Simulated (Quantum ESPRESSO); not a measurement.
Consider IrO3 (Pm-3m).

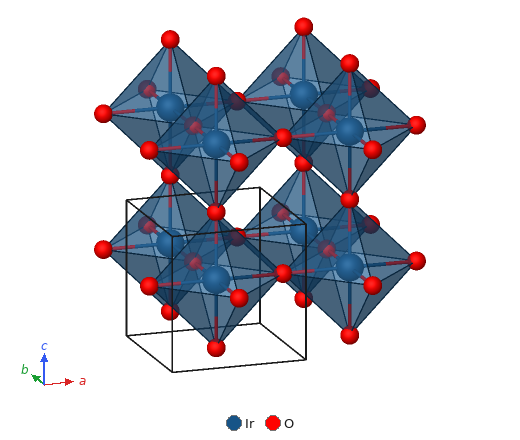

The structure (iridium blue, oxygen red). 2×2×2 cells are drawn. Some periodic images of atoms are drawn too.

```
Ir O
1.0
     3.79092    0.00000    0.00000
     0.00000    3.79092    0.00000
     0.00000    0.00000    3.79092
Ir O
1 3
Direct
  0.50000 0.50000 0.50000
  0.50000 0.00000 0.50000
  0.00000 0.50000 0.50000
  0.50000 0.50000 0.00000
```

Absorber: atom 2, with 2 Ir at 1.90 Å (linear, site symmetry 4/mmm). Method: Quantum ESPRESSO XSpectra, PBEsol, excited-electron core hole (neutral cell), 16-atom cell with 6.6 Å between holes, 6×6×6 k points, dipole transitions, Lorentzian half width 0.3 eV up to 4 eV, rising linearly to 2.5 eV at 25 eV, without spin-orbit coupling.

Q: What does the O K edge look like?

Main maxima up to 24 eV above the zero (height): 0.1 eV (0.99), 1.1 eV (0.95), 2.5 eV (1.00), 4.3 eV (0.98), 5.8 eV (1.05) and 13.2 eV (1.65). A K edge sees empty p states; the first features are O p mixed into the empty d states of the Ir neighbours, and the broad ones above probably into the cations' higher empty bands. The total-energy difference is 535.14 eV. One term is added: -8.91 eV, since the hole is spin-paired here and a spin-polarised one costs that much less in the free atom (computed apart). The photon energy is then 526.23 eV. The functional leaves an error in such absolute values: in the free atom PBEsol prices this hole 2.1 eV below PBE (computed apart), and PBE is itself good to a few eV.

The O K spectrum (energy from the energy zero of the input (xe0, at the border of filled and empty states); intensity scaled to a mean of 1 over the first 20 eV; the points at xe0, where the cut of filled states can leave a spike, are interpolated):

```csv
E (eV),intensity
-2.0,0.05
-0.5,0.26
1.0,0.94
2.5,0.99
4.0,0.88
5.5,1.03
7.0,0.67
8.5,0.82
10.0,0.95
11.5,1.33
13.0,1.63
14.5,1.41
16.0,1.06
17.5,0.77
19.0,0.69
20.5,0.73
22.0,0.78
23.5,0.82
25.0,0.76
26.5,0.63
28.0,0.54
29.5,0.52
31.0,0.56
```

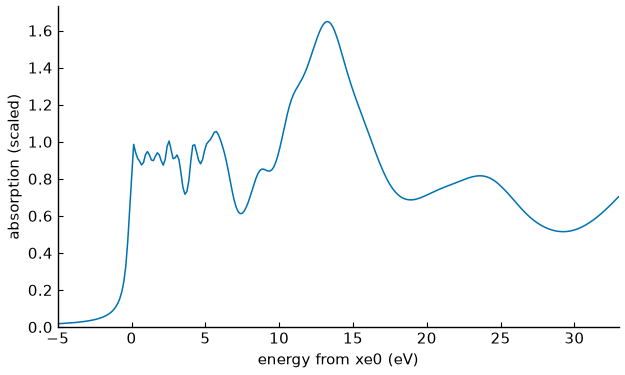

The O K edge.

The primitive cell holds an odd number of electrons, so a spin-paired run has to come out metallic; that is right for a metal, but some such compounds are magnetic or distorted insulators. The structure is a computed Materials Project entry and may be a hypothetical form.

Wall times of the underlying runs (PBEsol, IrO3, cutoff 50 Ry), on shared hosts:

| program | run | atoms | k-mesh | core hole | hardware | wall time |
| --- | --- | --- | --- | --- | --- | --- |
| Quantum ESPRESSO's pw.x | SCF | 4 | 7×7×7 | – | 4 MPI ranks of Arm Neoverse V1 | 20 s |
| Quantum ESPRESSO's pw.x | SCF | 16 | 5×5×5 | XCH | 4 MPI ranks of Arm Neoverse V1 | 3 min |
| Quantum ESPRESSO's xspectra.x | a stored spectrum broadened anew | 16 | 6×6×6 | XCH | 1 thread of Arm Neoverse V1 | 5.6 s |

Each time is that of one step. Some steps read the files of earlier runs, which need not all be listed here.

[Banner, clock and machine lines of the logs are left out without a mark of their own.]

[Logs are printed without paths, hosts, clocks, repeated set-up lines and the standing remarks that a program may print on its own settings, such as how far it seeks lower states.]

[Hosts, paths, dates, database ids (printed as entryN), source tags and the programs' standing remarks are cut or masked in the printed files.]

[Lists of maxima count a maximum above −3 eV only where it reaches 4 % of the highest in the window and stands out from its surroundings by 2 % of it (1.5 % where it reaches 55 %); shoulders and weaker maxima are passed over, and of the rest the first, up to two pre-edge ones and the few strongest are named.]

[This study's Quantum ESPRESSO runs used version 7.5.]
